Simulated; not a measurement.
# Al_i in Al₂ZnS₄ by LDA and PBEsol

An Al interstitial, placed in a void with 4 neighbours (Al_i) in Al₂ZnS₄ (Fd3̄m), in a supercell of 56 atoms, run with LDA and with PBEsol, both on PBEsol geometries, the first with 1 × 1 × 1 k-points, the second with 2 × 2 × 2 k-points. Chemical potentials are those of the pure elements in each functional. For Al this is the Al-rich limit, where the defect costs the least; other conditions shift all charge states alike. Each panel has its own valence edge at zero. The table lists the levels that lie inside the gap in both.

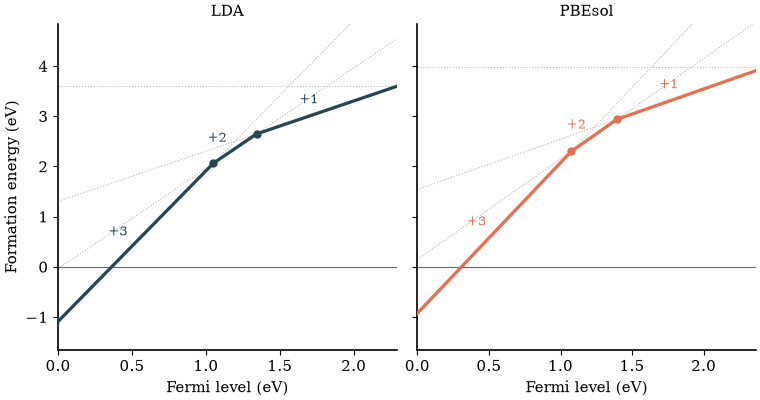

| level above the valence edge (eV) | LDA | PBEsol |
| --- | --- | --- |
| ε(+3/+2) | 1.05 | 1.07 |
| ε(+2/+1) | 1.34 | 1.39 |
| gap | 2.29 | 2.36 |

The gap opens from 2.29 eV in LDA to 2.36 eV in PBEsol. Through the gap the lowest state goes +3 → +2 → +1 in both. Of the levels inside both gaps, counted from each one's valence edge, ε(+2/+1) moves the most, up by 0.05 eV. The k-points differ too, so differences of a tenth of an eV needn't come from the functional. Charge states from +3 to 0 were run. Only this site was run; in some charge states another one may be lower. Where a line runs below zero the crystal would take up the defect until the Fermi level has moved. Dotted lines continue the other charge states. The host's structure is taken as given; whether Al₂ZnS₄ has it at room conditions isn't tested.

Unless a measurement is named, the values are calculated.

Wall times in the study that this comes from, which may hold more runs than are used here, all on 4 threads of Arm Neoverse V2, shared host:

| run | level | formula | atoms | charge | k-mesh | cutoff | runs | wall time |
| --- | --- | --- | --- | --- | --- | --- | --- | --- |
| relaxation of atoms | PBEsol, spin-polarised | Al17Zn8S32 | 57 | 0 to +2 | 1×1×1 | 420 eV | 3 | 1.9 to 2.4 min each |
| relaxation of atoms | PBEsol | Al17Zn8S32 | 57 | +1 to +3 | 1×1×1 | 420 eV | 2 | 54 to 59 s each |
| relaxation of atoms | PBEsol | Al2ZnS4 | 56 | 0 | 1×1×1 | 420 eV | 1 | 13 s |
| SCF and bands | PBEsol | Al2ZnS4 | 14 | 0 | 5×5×5 | 420 eV | 2 | 23 to 24 s each |
| SCF and fields at the nuclei, from a saved state | PBEsol, spin-polarised | Al17Zn8S32 | 57 | 0 to +2 | 2×2×2 | 420 eV | 3 | 2.1 to 2.4 min each |
| SCF, from a saved state | PBEsol | Al17Zn8S32 | 57 | +1 to +3 | 2×2×2 | 420 eV | 2 | 53 to 57 s each |
| SCF, from a saved state | PBEsol, spin-polarised | Al17Zn8S32 | 57 | 0 | 2×2×2 | 420 eV | 4 | 1.8 to 2.2 min each |
| SCF | PBEsol | Al2ZnS4 | 56 | 0 | 2×2×2 | 420 eV | 1 | 22 s |
| place-levels (post-processing) | PBEsol | Al17Zn8S32 | 57 | 0 | – | – | 1 | 0.5 s |
| SCF and fields at the nuclei | LDA, spin-polarised | Al17Zn8S32 | 57 | 0 to +2 | 1×1×1 | 420 eV | 3 | 37 to 39 s each |
| SCF | LDA | Al17Zn8S32 | 57 | +1 to +3 | 1×1×1 | 420 eV | 2 | 15 to 16 s each |
| SCF | LDA | Al2ZnS4 | 56 | 0 | 1×1×1 | 420 eV | 1 | 11 s |
| SCF and bands | LDA | Al2ZnS4 | 14 | 0 | 5×5×5 | 420 eV | 1 | 24 s |
| place-levels (post-processing) | LDA | Al17Zn8S32 | 57 | 0 | – | – | 1 | 0.27 s |

Each time is that of one step. Some steps read the files of earlier runs, which need not all be listed here.
